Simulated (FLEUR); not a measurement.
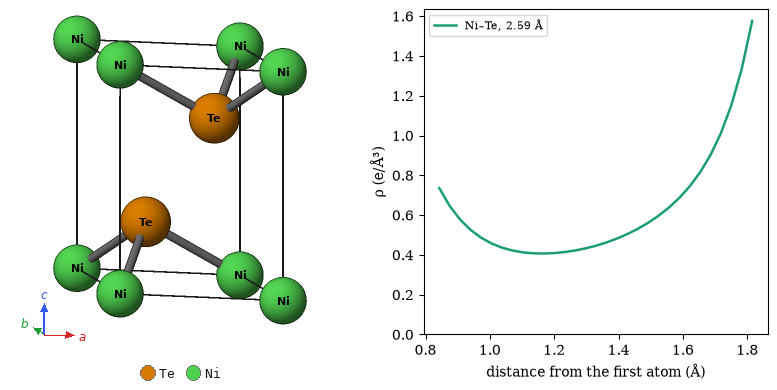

NiTe2. Electron density along straight lines between neighbouring atoms. The curves leave out the atomic cores. The structure is drawn too.

Space group P-3m1; spin-polarised.

The calculation used FLEUR MaX-R8.1 (later development tree), Kohn-Sham DFT of a periodic cell, PBE, all-electron.

```
Te Ni
1.0
     3.86100    0.00000    0.00000
    -1.93050    3.34372    0.00000
     0.00000    0.00000    5.29700
Te Ni
2 1
Direct
  0.66667 0.33333 0.75000
  0.33333 0.66667 0.25000
  0.00000 0.00000 0.00000
```

What can be read from the curves?

Ni–Te (2.59 Å): ρ at the midpoint is about 0.43 e/Å³.

Time and hardware: the PBE single point behind this (3 atoms in its input) took 15 min of wall time on one thread of Arm Neoverse V1. The host was shared with other jobs, which can slow a run.
